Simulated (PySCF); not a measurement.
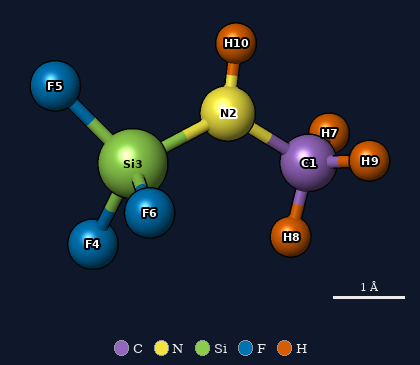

The input geometry (ball-and-stick view, seen at a tilt; atoms are numbered from 1 in the order of the input). Bond lengths as drawn: C–H 1.09 Å, C–N 1.45 Å, F–Si 1.58 Å, H–N 1.01 Å and N–Si 1.67 Å.

# CH4F3NSi: polarizability calculation

The run: polarizability calculation of CH4F3NSi. Method and program: B3LYP/cc-pVDZ, RKS (PySCF 2.14.0).

The geometry comes from this level: PBE0-D4/def2-TZVP.

Input file (run.py)
```python
import numpy
from pyscf import gto, dft
from pyscf.prop.polarizability import rks

mol = gto.M(
    atom='''
C      0.192100    -1.054000     0.940300
N      0.609500     0.071900     0.126100
Si    -0.361500     0.924500    -0.931300
F     -1.157900    -0.049900    -1.881500
F      0.542600     1.889500    -1.787100
F     -1.475500     1.819700    -0.258100
H      0.924800    -1.863500     0.893300
H     -0.751400    -1.452800     0.563600
H      0.041900    -0.779100     1.989000
H      1.518500     0.442600     0.348500
''',
    verbose=4,
    max_memory=1860,
    spin=0,
    charge=0,
    basis='cc-pvdz',
)

calc0 = dft.RKS(mol, xc='b3lyp')
calc0.conv_tol = 1e-10
calc0.grids.level = 2
calc0.kernel()
if not calc0.converged:
    calc0 = calc0.newton().run(calc0.mo_coeff, calc0.mo_occ)

etot = calc0.e_tot
print('E(%s) = %.9f' % ('B3LYP', etot))
pol = rks.Polarizability(calc0)
alpha = pol.polarizability()
print('isotropic polarizability %.4f bohr^3' % (numpy.trace(alpha) / 3))
alpha_w = pol.polarizability_with_freq(freq=0.0774)
```

Launched with:
```bash
OMP_NUM_THREADS=1 python run.py
```

What the program printed
```
PySCF version 2.14.0

[INPUT] num. atoms = 10
[INPUT] num. electrons = 58
[INPUT] charge = 0
[INPUT] spin (= nelec alpha-beta = 2S) = 0
[INPUT] symmetry False subgroup None
[INPUT] Mole.unit = angstrom
[INPUT] Symbol           X                Y                Z      unit          X                Y                Z       unit  Magmom
[INPUT]  1 C      0.192100000000  -1.054000000000   0.940300000000 AA    0.363016388529  -1.991771335292   1.776909474929 Bohr   0.0
[INPUT]  2 N      0.609500000000   0.071900000000   0.126100000000 AA    1.151788072922   0.135871308356   0.238294464308 Bohr   0.0
[INPUT]  3 Si    -0.361500000000   0.924500000000  -0.931300000000 AA   -0.683135994030   1.747051802160  -1.759901939807 Bohr   0.0
[INPUT]  4 F     -1.157900000000  -0.049900000000  -1.881500000000 AA   -2.188113879634  -0.094297333616  -3.555519703369 Bohr   0.0
[INPUT]  5 F      0.542600000000   1.889500000000  -1.787100000000 AA    1.025365395189   3.570637512366  -3.377129557210 Bohr   0.0
[INPUT]  6 F     -1.475500000000   1.819700000000  -0.258100000000 AA   -2.788290896796   3.438734628871  -0.487738312750 Bohr   0.0
[INPUT]  7 H      0.924800000000  -1.863500000000   0.893300000000 AA    1.747618719998  -3.521504633127   1.688092347074 Bohr   0.0
[INPUT]  8 H     -0.751400000000  -1.452800000000   0.563600000000 AA   -1.419940209998  -2.745394113768   1.065049643805 Bohr   0.0
[INPUT]  9 H      0.041900000000  -0.779100000000   1.989000000000 AA    0.079179524619  -1.472285623649   3.758665261760 Bohr   0.0
[INPUT] 10 H      1.518500000000   0.442600000000   0.348500000000 AA    2.869549120152   0.836392782732   0.658569554411 Bohr   0.0

nuclear repulsion = 347.144512068924
number of shells = 42
number of NR pGTOs = 199
number of NR cGTOs = 108
basis = cc-pvdz
ecp = {}

******** <class 'pyscf.dft.rks.RKS'> ********
method = RKS
initial guess = minao
damping factor = 0
level_shift factor = 0
DIIS = <class 'pyscf.scf.diis.CDIIS'>
diis_start_cycle = 1
diis_space = 8
diis_damp = 0
SCF conv_tol = 1e-10
SCF conv_tol_grad = None
SCF max_cycles = 50
direct_scf = True
direct_scf_tol = 1e-13
XC library pyscf.dft.libxc version 7.0.0
    S. Lehtola, C. Steigemann, M. J.T. Oliveira, and M. A.L. Marques.,  SoftwareX 7, 1–5 (2018)
XC functionals = b3lyp
    P. J. Stephens, F. J. Devlin, C. F. Chabalowski, and M. J. Frisch.,  J. Phys. Chem. 98, 11623 (1994)
radial grids:
    Treutler-Ahlrichs [JCP 102, 346 (1995); DOI:10.1063/1.469408] (M4) radial grids

becke partition: Becke, JCP 88, 2547 (1988); DOI:10.1063/1.454033
pruning grids: <function nwchem_prune>
grids dens level: 2
symmetrized grids: False
atomic radii adjust function: <function treutler_atomic_radii_adjust>
small_rho_cutoff = 0
Set gradient conv threshold to 1e-05
Initial guess from minao.
tot grids = 90432
init E= -685.114250352635
  HOMO = -0.302696354211529  LUMO = -0.018690980696308  gap/eV = 7.72818
cycle= 1 E= -684.346570490335  delta_E= 0.768  |g|= 0.968  |ddm|= 2.84
  HOMO = -0.217150745293295  LUMO = 0.043078943644749  gap/eV = 7.08121
cycle= 2 E= -684.195445572413  delta_E= 0.151  |g|= 1.39  |ddm|= 1.34
  HOMO = -0.261729331806429  LUMO = 0.0321512557949157  gap/eV = 7.99690
cycle= 3 E= -684.505563817642  delta_E= -0.31  |g|= 0.0583  |ddm|= 0.765
  HOMO = -0.273641389425275  LUMO = 0.0301802249616108  gap/eV = 8.26741
cycle= 4 E= -684.505978253997  delta_E= -0.000414  |g|= 0.0364  |ddm|= 0.0618
  HOMO = -0.268074826696643  LUMO = 0.0317726748375287  gap/eV = 8.15927
cycle= 5 E= -684.506256175715  delta_E= -0.000278  |g|= 0.00445  |ddm|= 0.0261
  HOMO = -0.268452694403484  LUMO = 0.0317312790058426  gap/eV = 8.16842
cycle= 6 E= -684.506260143318  delta_E= -3.97e-06  |g|= 0.0015  |ddm|= 0.0037
  HOMO = -0.268452556181544  LUMO = 0.0317001261193726  gap/eV = 8.16757
cycle= 7 E= -684.506260662426  delta_E= -5.19e-07  |g|= 0.000214  |ddm|= 0.00111
  HOMO = -0.268448817572109  LUMO = 0.0317019417585302  gap/eV = 8.16752
cycle= 8 E= -684.506260672386  delta_E= -9.96e-09  |g|= 5.91e-05  |ddm|= 0.000187
  HOMO = -0.268447793970529  LUMO = 0.0317030469478077  gap/eV = 8.16752
cycle= 9 E= -684.50626067296  delta_E= -5.74e-10  |g|= 2.7e-05  |ddm|= 5.16e-05
  HOMO = -0.268447951485522  LUMO = 0.0317029627949381  gap/eV = 8.16752
cycle= 10 E= -684.506260673073  delta_E= -1.12e-10  |g|= 4.74e-06  |ddm|= 1.63e-05
  HOMO = -0.268448193830134  LUMO = 0.0317028157229706  gap/eV = 8.16752
cycle= 11 E= -684.506260673076  delta_E= -2.96e-12  |g|= 5.99e-07  |ddm|= 4.01e-06
  HOMO = -0.268448296948394  LUMO = 0.0317027826217697  gap/eV = 8.16753
```

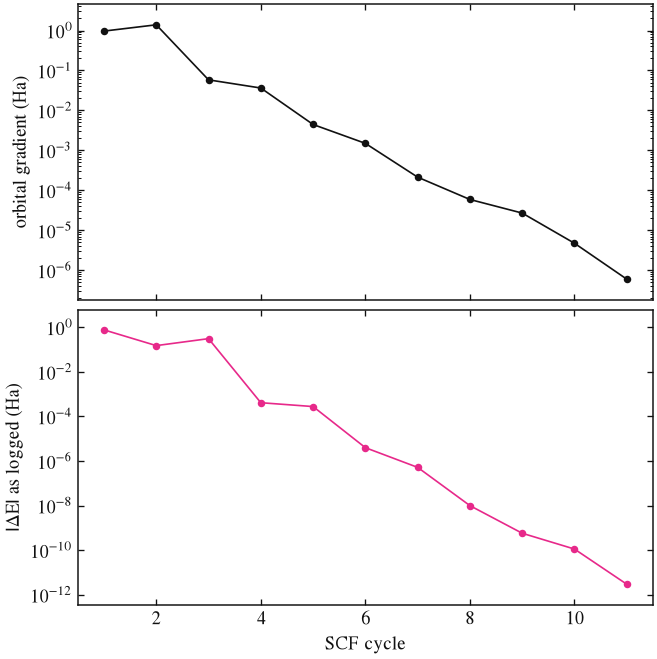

Convergence of the self-consistent field: orbital gradient and size of the energy change against the SCF cycle. The residual falls almost steadily, with no more than small rises.

```
Extra cycle  E= -684.506260673077  delta_E= -1.82e-12  |g|= 7.54e-07  |ddm|= 8.47e-07
converged SCF energy = -684.506260673077
E(B3LYP) = -684.506260673
Isotropic polarizability 34.2444013164
Polarizability anisotropy 2.79094187015
isotropic polarizability 34.2444 bohr^3
```

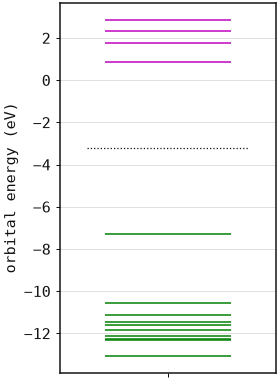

Orbital energies near the frontier; the dotted line parts filled from empty levels, and levels within 0.02 eV of each other stand side by side. Highest filled −7.30 eV, lowest empty 0.86 eV, 8.16 eV apart.

Key numbers

```json
{"quantity": "outcome", "value": "converged"}
{"quantity": "total energy", "value": "−684.506261 hartree"}
{"quantity": "basis functions", "value": "108"}
{"quantity": "HOMO", "value": "−7.30 eV"}
{"quantity": "LUMO", "value": "0.86 eV"}
{"quantity": "dipole moment", "value": "3.00 D"}
{"quantity": "hardware", "value": "1 thread of Arm Neoverse V1, 24 GiB of memory available, shared host"}
{"quantity": "wall time", "value": "7.7 min"}
{"quantity": "peak memory", "value": "0.62 GiB"}
```
